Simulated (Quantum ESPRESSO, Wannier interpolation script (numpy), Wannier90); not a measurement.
# MnAu: anomalous Hall and Nernst conductivities from Wannier functions, part 2 of 3

Aim: the intrinsic anomalous Hall and Nernst conductivities of MnAu, and how far they are converged.

Quantum ESPRESSO and Wannier90; PBE, plane waves, spinors with spin–orbit coupling; Wannier interpolation.

So far. Step 2 (SCF on spinors): The run ends ferromagnetic, in the typed pattern.

## (7) Check of the interpolation

Level of this step: PBE plane-wave DFT on spinors with spin-orbit coupling, PseudoDojo norm-conserving fully relativistic potentials; Wannier interpolation (Wannier90).

Before any sum the model is held against the path.

Contents of w.win:

```
(the same file with)
geninterp = true
```

The run is started by

```console
OMP_NUM_THREADS=1 postw90.x w > geninterp.out
```

The log of the run:

```text
[excerpt: banners, tables of k-points and intermediate centres left out]
                                    SYSTEM
                                    ------
                              Lattice Vectors (Ang)
                    a_1     3.188725   0.000000   0.000000
                    a_2     0.000000   3.188725   0.000000
                    a_3     0.000000   0.000000   3.309863
                   Unit Cell Volume:      33.65458  (Ang^3)
                        Reciprocal-Space Vectors (Ang^-1)
                    b_1     1.970438   0.000000   0.000000
                    b_2     0.000000   1.970438   0.000000
                    b_3     0.000000   0.000000   1.898322
 *----------------------------------------------------------------------------*
 |   Site       Fractional Coordinate          Cartesian Coordinate (Ang)     |
 +----------------------------------------------------------------------------+
 | mn   1   0.50000   0.50000   0.50000   |    1.59436   1.59436   1.65493    |
 | au   1   0.00000   0.00000   0.00000   |    0.00000   0.00000   0.00000    |
 *----------------------------------------------------------------------------*
 *-------------------------------- POSTW90 -----------------------------------*
 |  Number of Wannier Functions               :                36             |
 |  Number of electrons per state             :                 1             |
 |  Scissor shift applied to conduction bands :             0.000             |
 |  Number of valence bands                   :       not defined             |
 |  Fermi energy (eV)                         :             0.000             |
 |  Output verbosity (1=low, 5=high)          :                 1             |
 |  Timing Level (1=low, 5=high)              :                 1             |
[... cut ...]
 *----------------------------------------------------------------------------*
 *----------------------------------------------------------------------------*
 *------------------------Generic Band Interpolation--------------------------*
 |  Compute Properties at given k-points      :                 T             |
 |  Calculate band gradients                  :                 F             |
 |  Write data into a single file             :                 T             |
 *----------------------------------------------------------------------------*
 *---------------------------------- K-MESH ----------------------------------*
 +----------------------------------------------------------------------------+
 |                    Distance to Nearest-Neighbour Shells                    |
 |                    ------------------------------------                    |
 |          Shell             Distance (Ang^-1)          Multiplicity         |
 |          -----             -----------------          ------------         |
 +----------------------------------------------------------------------------+
 | The b-vectors are chosen automatically                                     |
 | The following shells are used:                       1,  2                 |
 +----------------------------------------------------------------------------+
 |                        Shell   # Nearest-Neighbours                        |
 |                        -----   --------------------                        |
 |                          1               2                                 |
 |                          2               4                                 |
 +----------------------------------------------------------------------------+
 | Completeness relation is fully satisfied [Eq. (B1), PRB 56, 12847 (1997)]  |
 +----------------------------------------------------------------------------+
 |                  b_k Vectors (Ang^-1) and Weights (Ang^2)                  |
 |                  ----------------------------------------                  |
 |            No.         b_k(x)      b_k(y)      b_k(z)        w_b           |
 |            ---        --------------------------------     --------        |
 +----------------------------------------------------------------------------+
 |                           b_k Directions (Ang^-1)                          |
 |                           -----------------------                          |
 |            No.           x           y           z                         |
 |            ---        --------------------------------                     |
 +----------------------------------------------------------------------------+
 Reading restart information from file w.chk :
 written on   at 22:34:09 ... done
 *---------------------------------------------------------------------------*
 |                      Generic Band Interpolation routines                  |
 *---------------------------------------------------------------------------*
 |                                All done.                                  |
 *---------------------------------------------------------------------------*
 *===========================================================================*
 *===========================================================================*
 All done: postw90 exiting
```

Wannier model against the run's bands. The electronic bands at the labelled points (eV, zero at the Fermi level; # counts the bands kept):

```csv
point,#14,#15,#16,#17,#18,#19,#20,#21
Γ,-1.63,-1.55,0.89,1.04,1.87,1.92,1.97,5.84
X,-2.39,-1.92,-1.83,-1.40,0.17,0.52,0.73,1.49
M,-1.09,-1.04,-1.04,-0.26,-0.26,1.44,1.93,1.94
Γ,-1.63,-1.55,0.89,1.04,1.87,1.92,1.97,5.84
Z,-2.35,-2.33,-2.27,-1.67,0.10,0.75,0.75,1.57
R,-1.34,-1.24,-1.07,-0.70,-0.35,1.20,1.87,1.97
```

The same for DFT:

```csv
point,#14,#15,#16,#17,#18,#19,#20,#21
Γ,-1.63,-1.55,0.89,1.04,1.87,1.92,1.97,4.97
X,-2.39,-1.92,-1.83,-1.40,0.17,0.52,0.73,1.49
M,-1.09,-1.04,-1.04,-0.26,-0.26,1.44,1.93,1.94
Γ,-1.63,-1.55,0.89,1.04,1.87,1.92,1.97,4.97
Z,-2.35,-2.33,-2.27,-1.67,0.10,0.75,0.75,1.57
R,-1.34,-1.24,-1.07,-0.70,-0.35,1.20,1.87,1.97
```

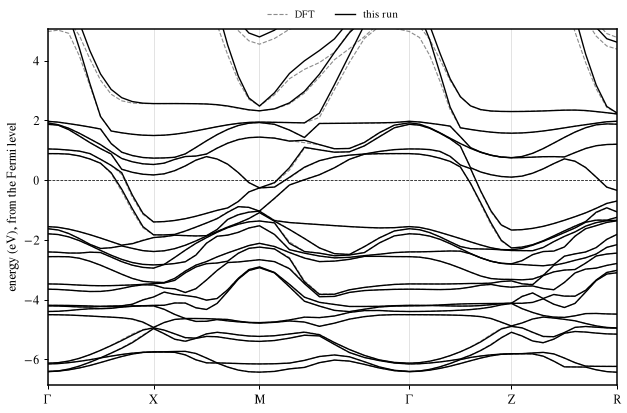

Electronic bands along the path; dashed: DFT.

This step gave:

* miss along the path near the Fermi energy, r.m.s.: 0.0149 eV
* miss along the path near the Fermi energy, largest: 0.0839 eV

## (8) Hall conductivity by postw90

postw90 sums the same curvature point by point at zero temperature, here on a coarse mesh as a check of size and sign.

Contents of w.win:

```
(the same file with)
berry = true
berry_task = ahc
berry_kmesh = 16 16 16
berry_curv_adpt_kmesh = 5
berry_curv_adpt_kmesh_thresh = 50
fermi_energy_min = 16.1031
fermi_energy_max = 18.1031
fermi_energy_step = 0.1
```

The run is started by

```console
OMP_NUM_THREADS=1 mpirun -n 4 postw90.x w > ahc.out
```

The log of the run:

```text
[excerpt: banners, tables of k-points and intermediate centres left out]
                                    SYSTEM
                                    ------
                              Lattice Vectors (Ang)
                    a_1     3.188725   0.000000   0.000000
                    a_2     0.000000   3.188725   0.000000
                    a_3     0.000000   0.000000   3.309863
                   Unit Cell Volume:      33.65458  (Ang^3)
                        Reciprocal-Space Vectors (Ang^-1)
                    b_1     1.970438   0.000000   0.000000
                    b_2     0.000000   1.970438   0.000000
                    b_3     0.000000   0.000000   1.898322
 *----------------------------------------------------------------------------*
 |   Site       Fractional Coordinate          Cartesian Coordinate (Ang)     |
 +----------------------------------------------------------------------------+
 | mn   1   0.50000   0.50000   0.50000   |    1.59436   1.59436   1.65493    |
 | au   1   0.00000   0.00000   0.00000   |    0.00000   0.00000   0.00000    |
 *----------------------------------------------------------------------------*
 *-------------------------------- POSTW90 -----------------------------------*
 |  Number of Wannier Functions               :                36             |
 |  Number of electrons per state             :                 1             |
 |  Scissor shift applied to conduction bands :             0.000             |
 |  Number of valence bands                   :       not defined             |
 |  Fermi energy     :      21 steps from   16.103 to   18.103 eV             |
 |  Output verbosity (1=low, 5=high)          :                 1             |
 |  Timing Level (1=low, 5=high)              :                 1             |
[... cut ...]
 ==========  -402.1374    -0.0000     0.0000
 Fermi energy (ev):   17.1031
  Points triggering refinement:   28( 0.68%)
 AHC (S/cm)       x          y          z
 ==========  -295.9302    -0.0000     0.0000
 Fermi energy (ev):   17.2031
  Points triggering refinement:   12( 0.29%)
 AHC (S/cm)       x          y          z
 ==========  -175.5063    -0.0000     0.0000
 Fermi energy (ev):   17.3031
  Points triggering refinement:   12( 0.29%)
 AHC (S/cm)       x          y          z
 ==========    -8.4507    -0.0000     0.0000
 Fermi energy (ev):   17.4031
  Points triggering refinement:   18( 0.44%)
 AHC (S/cm)       x          y          z
 ==========  -182.4649     0.1494     0.0000
 Fermi energy (ev):   17.5031
  Points triggering refinement:   38( 0.93%)
 AHC (S/cm)       x          y          z
 ==========  -130.2297     0.1631     0.0000
 Fermi energy (ev):   17.6031
  Points triggering refinement:    8( 0.20%)
 AHC (S/cm)       x          y          z
 ==========  -187.2765    -0.0000     0.0000
 Fermi energy (ev):   17.7031
  Points triggering refinement:    8( 0.20%)
 AHC (S/cm)       x          y          z
 ==========  -173.0182    -0.0000    -0.0000
 Fermi energy (ev):   17.8031
  Points triggering refinement:   32( 0.78%)
 AHC (S/cm)       x          y          z
 ==========  -161.0086     0.0000    -0.0000
 Fermi energy (ev):   17.9031
  Points triggering refinement:   18( 0.44%)
 AHC (S/cm)       x          y          z
 ==========  -382.9433     0.0000    -0.0000
 Fermi energy (ev):   18.0031
  Points triggering refinement:   20( 0.49%)
 AHC (S/cm)       x          y          z
 ==========  -246.0771     0.0000    -0.1067
 Fermi energy (ev):   18.1031
  Points triggering refinement:   24( 0.59%)
 AHC (S/cm)       x          y          z
 ==========     3.9451     0.0000    -0.1115
 *===========================================================================*
 *===========================================================================*
 All done: postw90 exiting
```

T = 0 K, mesh [16, 16, 16]. Table of anomalous Hall conductivity, yz by shift of the Fermi energy, zero at the Fermi energy typed for the model:

```csv
shift of the Fermi energy (eV),"anomalous Hall conductivity, yz (S/cm)"
-1.000,254
-0.900,84.6
-0.800,-71.2
-0.700,-205
-0.600,-357
-0.500,-301
-0.400,-361
-0.300,-489
-0.200,-402
-0.100,-402
0.000,-296
0.100,-176
0.200,-8.5
0.300,-182
0.400,-130
0.500,-187
0.600,-173
0.700,-161
0.800,-383
0.900,-246
1.000,3.9
```

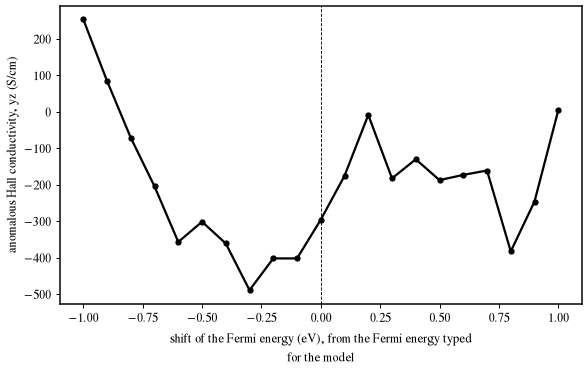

Anomalous Hall conductivity, yz against shift of the Fermi energy.

The scan is centred on the Fermi energy typed for the model. At zero temperature and on this coarse mesh it is a rough check: at zero shift it gives (-296, 0, 0) S/cm, and the dense sum at 300 K, made further on, gives (-223, 0, 0) at a Fermi energy moved by +20 meV.

(Continued in part 3 of 3.)

[Logs and program files are shortened in this print: banners, set-up blocks, solver, clock and traceback lines can be left out without a mark of their own.]

[Logs are printed without paths, hosts, clocks, repeated set-up lines and the standing remarks that a program may print on its own settings, such as how far it seeks lower states.]

[Hosts, paths, dates, database ids (printed as entryN), source tags and the programs' standing remarks are cut or masked in the printed files.]

[Where a cell is said to come from a database of computed structures, the database is the Materials Project.]

[Lattice constants of own cells that a recipe calls measured were typed without a cited source.]

[This study's Quantum ESPRESSO runs used version 7.5.]
